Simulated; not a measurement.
**Preparing YVO4 (I4_1/amd) as a host crystal**

Aim: the runs on the perfect crystal YVO4 (I4_1/amd) that a defect calculation needs first.

Calculated with an electronic-structure code; plane-wave PAW DFT, PBEsol; single point of the host's primitive cell on a dense mesh; PAW set soft_1, in the first sound run; inputs show where later runs differ.

**1. The starting structure**

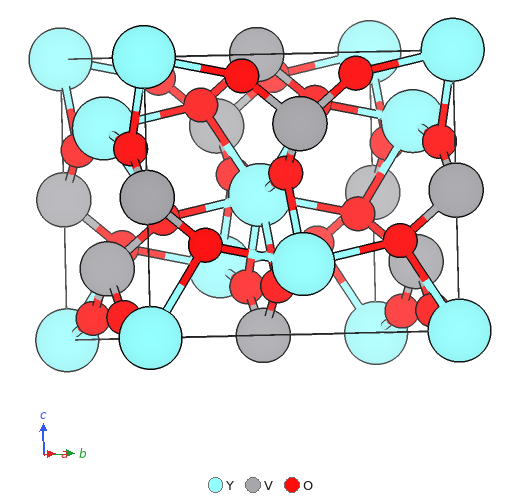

The cell as given, slightly off an axis (yttrium teal, vanadium grey, oxygen red). This picture shows the conventional cell, with its axes. Some periodic images of atoms are drawn too.

**2. Primitive cell on a dense mesh**

A dense mesh gives the host's converged energy, against which the supercell's sampling is tested.

Contents of dense/input.yaml:

```yaml
crystal:
  lattice:
    - [-3.5541789651, 3.5541789651, 3.1197519528]
    - [3.5541789651, -3.5541789651, 3.1197519528]
    - [3.5541789651, 3.5541789651, -3.1197519528]
  atoms:
    - { symbol: "Y", position: [0.0, 0.0, 0.0] }
    - { symbol: "Y", position: [0.75, 0.25, 0.5] }
    - { symbol: V, position: [0.5, 0.5, 0.0] }
    - { symbol: V, position: [0.25, 0.75, 0.5] }
    - { symbol: O, position: [0.0752048631, 0.7598268465, 0.6846219835] }
    - { symbol: O, position: [0.5098268465, 0.3252048631, 0.1846219835] }
    - { symbol: O, position: [0.1405828796, 0.3252048631, 0.8153780165] }
    - { symbol: O, position: [0.0752048631, 0.3905828796, 0.3153780165] }
    - { symbol: O, position: [0.6094171204, 0.9247951369, 0.6846219835] }
    - { symbol: O, position: [0.6747951369, 0.8594171204, 0.1846219835] }
    - { symbol: O, position: [0.6747951369, 0.4901731535, 0.8153780165] }
    - { symbol: O, position: [0.2401731535, 0.9247951369, 0.3153780165] }
basis:
  ecutwfc: 420
  xc_grid: 2
hamiltonian:
  xc: pbesol
  pseudopotentials: { kind: paw, paw: { folder: soft_1 }, xc_functional: pbe }
kpoints:
  mp_grid: { grid: [6, 6, 6] }
scf:
  occupations: { method: fermi_dirac, width: 0.01 }
  max_iter: 80
```

Command:

```console
$ dft run input.yaml --threads 4 --pin off --max-ram 15073MiB --backend cpu --events-out ev --progress --plain --runs-dir out
```

Numbers of over 12 decimals in the logs are rounded to 6 here.

Output:

```text
Engine: dft, x86_64-unknown-linux-gnu
Pseudopotentials: kind: paw
Pseudopotential: Y, paw, valence charge 11, recommended cutoff 420 eV (normal), soft_1/Y.paw
Pseudopotential: V, paw, valence charge 13, recommended cutoff 420 eV (normal), soft_1/V.paw
Pseudopotential: O, paw, valence charge 6, recommended cutoff 420 eV (normal), soft_1/O.paw
Functional definition: PBEsol
  exchange = pbesol_x
  correlation = pbesol_c
Crystal: 12 atoms, lattice volume = 157.637 Å³
Basis set: ecut = 420 eV, 3063 PW (Γ), exchange–correlation on 80×80×80 points (8 copies of the dense FFT grid, shifted against one another)
Bands: 60, of which v1, the nominal top of the filled ones, is band 48 counted from 1 (47 counted from 0)
Symmetry: 16 space group operations
Space group: I41/amd (ITA 141), of the structure as read, at distance tolerance 5.4e-5 Å
k-points: 30 of 216
Non-local potential: Y, projectors of the file, l = 0: 3, l = 1: 2, l = 2: 2, l = 3: 1
Non-local potential: V, projectors of the file, l = 0: 3, l = 1: 2, l = 2: 3, l = 3: 1
Non-local potential: O, projectors of the file, l = 0: 2, l = 1: 2, l = 2: 1
PAW form: soft (Blöchl's): semilocal exchange-correlation on the pseudo side does not see the compensation charge
PAW frozen core: Y, regenerated for the run's functional, and the local potential with it (the file was generated under x = pbe(κ = 0.804, μ = 0.219515), c = pbe(β = 0.066725))
PAW frozen core: V, regenerated for the run's functional, and the local potential with it (the file was generated under x = pbe(κ = 0.804, μ = 0.219515), c = pbe(β = 0.066725))
PAW frozen core: O, regenerated for the run's functional, and the local potential with it (the file was generated under x = pbe(κ = 0.804, μ = 0.219515), c = pbe(β = 0.066725))
PAW one-centre angular grid: Y, 590 points (default); XC on 64 Gauss nodes
PAW one-centre angular grid: V, 590 points (default); XC on 64 Gauss nodes
PAW one-centre angular grid: O, 110 points (default); XC on 64 Gauss nodes
Initial density: superposition of atomic densities (chi_scale 0.1, normalization cell, long waves kept (reshape's long-wave potential 0.00 eV rms))
Initial wavefunctions: pseudopotential atomic-orbital guess
Functional: x = pbesol(κ = 0.804, μ = 0.123457), c = pbesol(β = 0.046)
SCF iter   1: F=—  HF=-17865.380673 eV  |F-HF|=—  |Δ(HF+E_count)|=         —  Δρ=5.29e-2  dr2=4.93e0  ethr=3.10e-3  ⟨swp⟩=5.0  Hψ=5909  notcnv=0  defer=7
preconditioner: auto → Resta (q_TF=auto, 2.512 Å⁻¹)  ε∞=5.1  [insulator: Δε(μ)=2.530 eV  Ē_g=12.804 eV  σ=0.010 eV  W_gap=1.00  n_scr=46 (ndim 8)  ℏωp=25.8 eV  f_vac=0.000  D(μ)=0.00/eV (n_scr^D=0)  ε∞_Penn≈5.1]
SCF iter   2: F=—  HF=-17864.606263 eV  |F-HF|=—  |Δ(HF+E_count)|=   7.74e-1  Δρ=3.03e-2  dr2=1.75e0  ethr=3.10e-3  ⟨swp⟩=2.0  Hψ=2198  notcnv=0  defer=232
SCF iter   3: F=—  HF=-17864.205459 eV  |F-HF|=—  |Δ(HF+E_count)|=   4.01e-1  Δρ=5.13e-3  dr2=6.23e-2  ethr=1.83e-3  ⟨swp⟩=2.0  Hψ=3076  notcnv=0  defer=232
SCF iter   4: F=—  HF=-17864.220526 eV  |F-HF|=—  |Δ(HF+E_count)|=   1.51e-2  Δρ=1.52e-3  dr2=3.18e-3  ethr=6.49e-5  ⟨swp⟩=2.0  Hψ=2690  notcnv=0  defer=232
SCF iter   5: F=—  HF=-17864.222790 eV  |F-HF|=—  |Δ(HF+E_count)|=   2.26e-3  Δρ=6.10e-4  dr2=4.99e-4  ethr=3.31e-6  ⟨swp⟩=2.0  Hψ=2655  notcnv=0  defer=82
automatic band count: iteration 5 solves 55 bands in place of 60: the levels show a gap, and the empty bands left out lie too high to hold charge; the band table lists the bands solved (type scf.n_extra_bands for more)
SCF iter   6: F=—  HF=-17864.223168 eV  |F-HF|=—  |Δ(HF+E_count)|=   3.78e-4  Δρ=1.88e-4  dr2=5.64e-5  ethr=5.20e-7  ⟨swp⟩=2.0  Hψ=2656  notcnv=0  defer=82
SCF iter   7: F=—  HF=-17864.223192 eV  |F-HF|=—  |Δ(HF+E_count)|=   2.42e-5  Δρ=3.81e-5  dr2=2.12e-6  ethr=5.88e-8  ⟨swp⟩=2.0  Hψ=2365  notcnv=0  defer=82
SCF iter   8: F=—  HF=-17864.223195 eV  |F-HF|=—  |Δ(HF+E_count)|=   2.26e-6  Δρ=1.15e-5  dr2=2.27e-7  ethr=2.20e-9  ⟨swp⟩=2.0  Hψ=2284  notcnv=0  defer=82
SCF iter   9: F=-17864.223195 eV  HF=-17864.223195 eV  |F-HF|=3.54e-9  |Δ(HF+E_count)|=   2.58e-7  Δρ=1.67e-6  dr2=4.82e-9  ethr=1.64e-10  ⟨swp⟩=2.0  Hψ=3210  notcnv=0
SCF 1 converged in 9 iterations: F = -17864.223195 eV  dr2 = 4.82e-9
  greatest PAW one-centre occupation: 1.000 electrons in one spin orbital (limit 2), on the V atom at site 3 (counted from 0), in its partial waves of l = 0
SCF converged after 9 iterations
Free energy (F): -17864.223195 eV
Harris-Foulkes:  -17864.223195 eV  (|F-HF|=3.54e-9)
Internal energy: -17864.223195 eV  (E = F + TS)
E sigma→0 (E₀):  -17864.223195 eV
Fermi energy:    7.768534 eV
--- Per-component energies (eV) ---
  E_band       = -845.451417
  E_kinetic    = 2565.183114
  E_local      = -7384.126192  (includes V_loc(G=0)·N_el)
  E_nonlocal   = 635.192020
  E_hartree    = 2803.138303
  E_xc         = -1149.670670
  E_vxc        = -1426.992288  (∫ρ·V_xc dr)
  E_paw        = -8975.648528  (= ΣΔE_a)
  E_vpaw       = -840.992391  (= ΣTr[D̂ρ^β])
  E_aug_tail   = 0.008791  (compensation charges beyond the density's cutoff)
  E_ewald      = -6359.179240
  E_core_change = 0.879209  (= ΣΔE_core)
  E_smearing   = -0.000000  (= −TS)
  E_closure    = -0.000000  (closes the sum)
  Σ components = -17864.223195   (vs F -17864.223195, Δ=0.00e0)
```

Run time: 2.6 s. Hardware: 4 threads of Intel Xeon Platinum 8488C (Sapphire Rapids), shared host; peak memory 0.71 GiB.

**3. Self-consistent run**

This step: plane-wave PAW DFT, PBEsol; single point of the defect-free supercell, a test of its k-points; PAW set soft_1.

System of this step: YVO4 (I4_1/amd). The structure is tetragonal, space group I4_1/amd (No. 141). The conventional cell has a = 7.108 Å, b = 7.108 Å, c = 6.240 Å, α = 90.00°, β = 90.00°, γ = 90.00°. Nearest to Y lie 8 O at 2.29 to 2.42 Å. Nearest to V lie 4 O at 1.71 Å. Nearest to O lie 1 V at 1.71 Å and 2 Y at 2.29 to 2.42 Å. Farther neighbours and most contacts between anions are not listed.

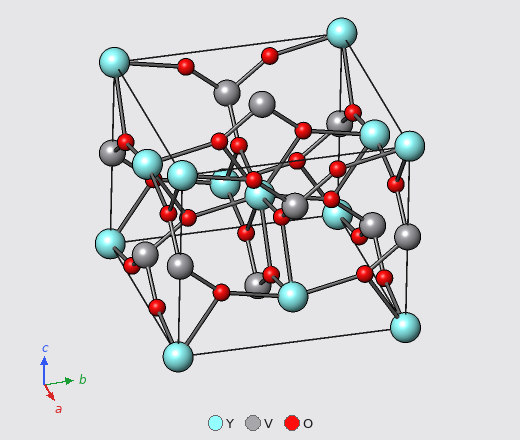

The cell of this step (yttrium teal, vanadium grey, oxygen red). Some periodic images of atoms are drawn too.

Contents of pristine.sampling/input.yaml:

```yaml
crystal:
  lattice:
    - [7.1083579301, 0.0, 0.0]
    - [0.0, 7.1083579301, 0.0]
    - [0.0, 0.0, 6.2395039055]
  atoms:
    - { symbol: "Y", position: [0.0, 0.0, 0.0] }
    - { symbol: "Y", position: [0.5, 0.5, 0.5] }
    - { symbol: "Y", position: [0.0, 0.5, 0.25] }
    - { symbol: "Y", position: [0.5, 0.0, 0.75] }
    - { symbol: V, position: [0.0, 0.0, 0.5] }
    - { symbol: V, position: [0.5, 0.5, 0.0] }
    - { symbol: V, position: [0.0, 0.5, 0.75] }
    - { symbol: V, position: [0.5, 0.0, 0.25] }
    - { symbol: O, position: [0.1846219835, 0.5, 0.5752048631] }
    - { symbol: O, position: [0.6846219835, 0.0, 0.0752048631] }
    - { symbol: O, position: [0.0, 0.1846219835, 0.3252048631] }
    - { symbol: O, position: [0.5, 0.6846219835, 0.8252048631] }
    - { symbol: O, position: [0.0, 0.8153780165, 0.3252048631] }
    - { symbol: O, position: [0.5, 0.3153780165, 0.8252048631] }
    - { symbol: O, position: [0.3153780165, 0.0, 0.0752048631] }
    - { symbol: O, position: [0.8153780165, 0.5, 0.5752048631] }
    - { symbol: O, position: [0.0, 0.6846219835, 0.9247951369] }
    - { symbol: O, position: [0.5, 0.1846219835, 0.4247951369] }
    - { symbol: O, position: [0.1846219835, 0.0, 0.6747951369] }
    - { symbol: O, position: [0.6846219835, 0.5, 0.1747951369] }
    - { symbol: O, position: [0.3153780165, 0.5, 0.1747951369] }
    - { symbol: O, position: [0.8153780165, 0.0, 0.6747951369] }
    - { symbol: O, position: [0.0, 0.3153780165, 0.9247951369] }
    - { symbol: O, position: [0.5, 0.8153780165, 0.4247951369] }
basis:
  ecutwfc: 420
  xc_grid: 2
hamiltonian:
  xc: pbesol
  pseudopotentials: { kind: paw, paw: { folder: soft_1 }, xc_functional: pbe }
kpoints:
  mp_grid: { grid: [1, 1, 1], shift: [0.25, 0.25, 0.25] }
scf:
  occupations: { method: fermi_dirac, width: 0.01 }
  max_iter: 80
```

Output:

```text
[...]
Crystal: 24 atoms, lattice volume = 315.274 Å³
Basis set: ecut = 420 eV, 6121 PW (Γ), exchange–correlation on 96×96×90 points (8 copies of the dense FFT grid, shifted against one another)
Bands: 120, of which v1, the nominal top of the filled ones, is band 96 counted from 1 (95 counted from 0)
Symmetry: 8 space group operations
k-points: 1
[...]
SCF iter   1: F=—  HF=-35730.768453 eV  |F-HF|=—  |Δ(HF+E_count)|=         —  Δρ=5.30e-2  dr2=9.88e0  ethr=3.10e-3  ⟨swp⟩=5.0  Hψ=384  notcnv=0  defer=5
[...]
SCF iter   9: F=-35728.451835 eV  HF=-35728.451835 eV  |F-HF|=7.15e-9  |Δ(HF+E_count)|=   5.18e-7  Δρ=1.60e-6  dr2=9.58e-9  ethr=1.64e-10  ⟨swp⟩=2.0  Hψ=211  notcnv=0
SCF 1 converged in 9 iterations: F = -35728.451835 eV  dr2 = 9.58e-9
[...]
SCF converged after 9 iterations
Free energy (F): -35728.451835 eV
[...]
Internal energy: -35728.451835 eV  (E = F + TS)
E sigma→0 (E₀):  -35728.451835 eV
Fermi energy:    7.927612 eV
[...]
```

The job ended after 0.81 s (4 threads; peak memory 0.62 GiB).

This step gave:

```
energy over dense mesh : -2.27e-4 eV/atom
```

**4. Defect free supercell relaxed from its symmetric sites**

This cell, the one that will hold the defects, is built from the relaxed host. Its coarser k-points can move the atoms a little, so it is relaxed from the symmetric sites, as the reference for the test of stability.

This step: plane-wave PAW DFT, PBEsol; relaxation of the defect-free supercell from its symmetric sites; PAW set soft_1.

pristine.symmetric/input.yaml, as its differences from pristine.sampling/input.yaml of step 3:

```diff
@@ -41 +41,12 @@
   max_iter: 80
+output:
+  forces: true
+relax:
+  f_tol: 0.01
+  max_steps: 60
+  escape_saddle: false
+checkpoint:
+  write: "../pristine.symmetric.run"
+  compress: false
+  write_wavefunctions: false
+  write_every: 100000
```

Output:

```text
[... repeated set-up lines and file paths are left out, and long positions are rounded to six places ...]
[...]
Crystal: 24 atoms, lattice volume = 315.274 Å³
Basis set: ecut = 420 eV, 6121 PW (Γ), exchange–correlation on 96×96×90 points (8 copies of the dense FFT grid, shifted against one another)
Bands: 120, of which v1, the nominal top of the filled ones, is band 96 counted from 1 (95 counted from 0)
Symmetry: 8 space group operations
k-points: 1
[...]
SCF iter   1: F=—  HF=-35730.768453 eV  |F-HF|=—  |Δ(HF+E_count)|=         —  Δρ=5.30e-2  dr2=9.88e0  ethr=3.10e-3  ⟨swp⟩=5.0  Hψ=384  notcnv=0  defer=5
[...]
SCF iter   8: F=-35728.451835 eV  HF=-35728.451835 eV  |F-HF|=4.16e-7  |Δ(HF+E_count)|=   4.45e-6  Δρ=1.10e-5  dr2=4.31e-7  ethr=1.30e-9  ⟨swp⟩=4.0  Hψ=317  notcnv=0
SCF 1 converged in 8 iterations: F = -35728.451835 eV  dr2 = 4.31e-7
[...]
relax step   1: F+E_penalty+E_count = -35728.45183537 eV  Δ(F+E_penalty+E_count) = +0.000e0 eV  max|allowed force component| = 4.669e-2 eV/Å  Δτ_max = 0.0000 Å  (8 SCF iters, dr2 threshold 2.50e-6 eV, accepted)
[... the SCF cycles and remarks between the steps are left out from here to the last step ...]
relax step   2: F+E_penalty+E_count = -35728.45323453 eV  Δ(F+E_penalty+E_count) = -1.399e-3 eV  max|allowed force component| = 1.514e-2 eV/Å  Δτ_max = 0.0079 Å  (7 SCF iters, dr2 threshold 1.36e-7 eV, accepted)
relax step   3: F+E_penalty+E_count = -35728.45366051 eV  Δ(F+E_penalty+E_count) = -4.260e-4 eV  max|allowed force component| = 2.373e-2 eV/Å  Δτ_max = 0.0043 Å  (7 SCF iters, accepted)
relax step   4: F+E_penalty+E_count = -35728.45375901 eV  Δ(F+E_penalty+E_count) = -9.851e-5 eV  max|allowed force component| = 1.254e-2 eV/Å  Δτ_max = 0.0010 Å  (6 SCF iters, accepted)
SCF iter   1: F=—  HF=-35728.454116 eV  |F-HF|=—  |Δ(HF+E_count)|=         —  Δρ=6.58e-5  dr2=1.40e-5  ethr=5.08e-8  ⟨swp⟩=2.0  Hψ=210  notcnv=0  defer=16
[...]
SCF iter   4: F=-35728.453780 eV  HF=-35728.453780 eV  |F-HF|=1.31e-8  |Δ(HF+E_count)|=   3.17e-7  Δρ=4.11e-6  dr2=5.76e-8  ethr=5.21e-11  ⟨swp⟩=3.0  Hψ=378  notcnv=0
SCF 5 converged in 4 iterations: F = -35728.453780 eV  dr2 = 5.76e-8
relax step   5: F+E_penalty+E_count = -35728.45377952 eV  Δ(F+E_penalty+E_count) = -2.051e-5 eV  max|allowed force component| = 6.014e-4 eV/Å  Δτ_max = 0.0004 Å  (4 SCF iters, accepted)
SCF converged after 4 iterations
Free energy (F): -35728.453780 eV
[...]
Internal energy: -35728.453780 eV  (E = F + TS)
E sigma→0 (E₀):  -35728.453780 eV
Fermi energy:    7.928850 eV
[...]
--- Forces (eV/Å), atoms counted from 1 ---
  atom   1  Y      0.00059164    -0.00059164     0.00000000
  atom   2  Y      0.00059164    -0.00059164     0.00000000
  atom   3  Y     -0.00059164     0.00059164    -0.00000000
  atom   4  Y     -0.00059164     0.00059164    -0.00000000
  atom   5  V      0.00060137    -0.00060137     0.00000000
  atom   6  V      0.00060137    -0.00060137     0.00000000
  atom   7  V     -0.00060137     0.00060137    -0.00000000
  atom   8  V     -0.00060137     0.00060137    -0.00000000
  atom   9  O      0.00046164     0.00059383    -0.00031237
  atom  10  O      0.00046164     0.00059383    -0.00031237
  atom  11  O      0.00059383     0.00046164    -0.00031237
  atom  12  O      0.00059383     0.00046164    -0.00031237
  atom  13  O     -0.00013971     0.00055924     0.00029363
  atom  14  O     -0.00013971     0.00055924     0.00029363
  atom  15  O      0.00055924    -0.00013971     0.00029363
  atom  16  O      0.00055924    -0.00013971     0.00029363
  atom  17  O      0.00013971    -0.00055924    -0.00029363
  atom  18  O      0.00013971    -0.00055924    -0.00029363
  atom  19  O     -0.00055924     0.00013971    -0.00029363
  atom  20  O     -0.00055924     0.00013971    -0.00029363
  atom  21  O     -0.00046164    -0.00059383     0.00031237
  atom  22  O     -0.00046164    -0.00059383     0.00031237
  atom  23  O     -0.00059383    -0.00046164     0.00031237
  atom  24  O     -0.00059383    -0.00046164     0.00031237
  max |Σ_I F_I| component: 7.59e-19 eV/Å
--- Relaxed structure (5 steps of the walk, 5 accepted, 0 SCFs on fresh bases) ---
  F+E_penalty+E_count = -35728.45377952 eV   max|allowed force component| = 6.014e-4 eV/Å
  atoms:
    - { symbol: Y, position: [-3.90387347735543e-6, 3.9038734773553e-6, 0] }
    - { symbol: Y, position: [0.499996, 0.500004, 0.5] }
    - { symbol: Y, position: [3.9038734773553e-6, 0.499996, 0.25] }
    - { symbol: Y, position: [0.500004, -3.903873477355361e-6, 0.750000] }
    - { symbol: V, position: [0.000271, -0.000271, 0.5] }
    - { symbol: V, position: [0.500271, 0.499729, 0] }
    - { symbol: V, position: [-0.000271, 0.500271, 0.750000] }
    - { symbol: V, position: [0.499729, 0.000271, 0.25] }
    - { symbol: O, position: [0.184890, 0.500937, 0.576329] }
    - { symbol: O, position: [0.684890, 0.000937, 0.076329] }
    - { symbol: O, position: [0.000937, 0.184890, 0.326329] }
    - { symbol: O, position: [0.500937, 0.684890, 0.826329] }
    - { symbol: O, position: [0.000571, 0.815639, 0.324124] }
    - { symbol: O, position: [0.500571, 0.315639, 0.824124] }
    - { symbol: O, position: [0.315639, 0.000571, 0.074124] }
    - { symbol: O, position: [0.815639, 0.500571, 0.574124] }
    - { symbol: O, position: [-0.000571, 0.684361, 0.925876] }
    - { symbol: O, position: [0.499429, 0.184361, 0.425876] }
    - { symbol: O, position: [0.184361, -0.000571, 0.675876] }
    - { symbol: O, position: [0.684361, 0.499429, 0.175876] }
    - { symbol: O, position: [0.315110, 0.499063, 0.173671] }
    - { symbol: O, position: [0.815110, -0.000937, 0.673671] }
    - { symbol: O, position: [-0.000937, 0.315110, 0.923671] }
    - { symbol: O, position: [0.499063, 0.815110, 0.423671] }
```

Wall time 3.2 s (4 threads); peak memory 0.64 GiB.

Step by step:

| step | energy less that of the first step (eV) | largest force component (eV/Å) |
| --- | --- | --- |
| 1 | 0.0000 | 0.0467 |
| 2 | -0.0014 | 0.0151 |
| 3 | -0.0018 | 0.0237 |
| 4 | -0.0019 | 0.0125 |
| 5 | -0.0019 | 0.0006 |

Forces are held to the 8 operations that the run works with; a distortion that breaks them can't arise in this run.

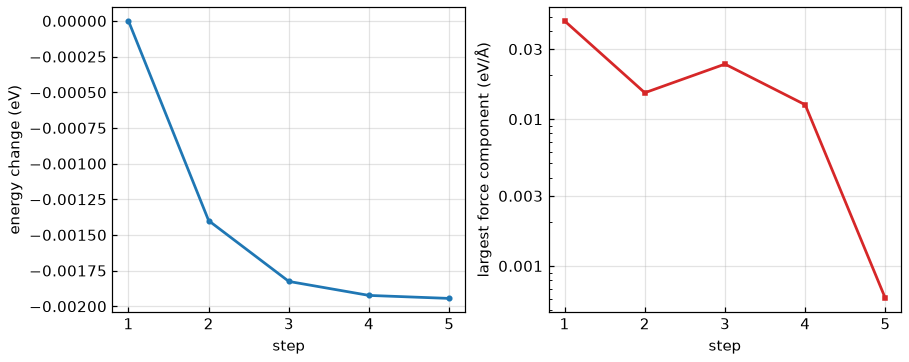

Energy and largest force along the relaxation.

The relaxed structure:

```
Y V O
1.0
     7.10836    0.00000    0.00000
     0.00000    7.10836    0.00000
     0.00000    0.00000    6.23950
Y V O
4 4 16
Direct
  0.00000 0.00000 0.00000
  0.50000 0.50000 0.50000
  0.00000 0.50000 0.25000
  0.50000 0.00000 0.75000
  0.00027 0.99973 0.50000
  0.50027 0.49973 0.00000
  0.99973 0.50027 0.75000
  0.49973 0.00027 0.25000
  0.18489 0.50094 0.57633
  0.68489 0.00094 0.07633
  0.00094 0.18489 0.32633
  0.50094 0.68489 0.82633
  0.00057 0.81564 0.32412
  0.50057 0.31564 0.82412
  0.31564 0.00057 0.07412
  0.81564 0.50057 0.57412
  0.99943 0.68436 0.92588
  0.49943 0.18436 0.42588
  0.18436 0.99943 0.67588
  0.68436 0.49943 0.17588
  0.31511 0.49906 0.17367
  0.81511 0.99906 0.67367
  0.99906 0.31511 0.92367
  0.49906 0.81511 0.42367
```

(Part 1 of 2 ends here.)

[Logs are printed without paths, hosts, clocks, repeated set-up lines and the standing remarks that a program may print on its own settings, such as how far it seeks lower states.]

[Hosts, paths, dates, database ids (printed as entryN), source tags and the programs' standing remarks are cut or masked in the printed files.]

[Runs of the host that timed out are not shown.]

[For some hosts the program warned that the k-mesh of the response run may be too coarse for force constants and the static dielectric constant; such warnings are not always shown.]
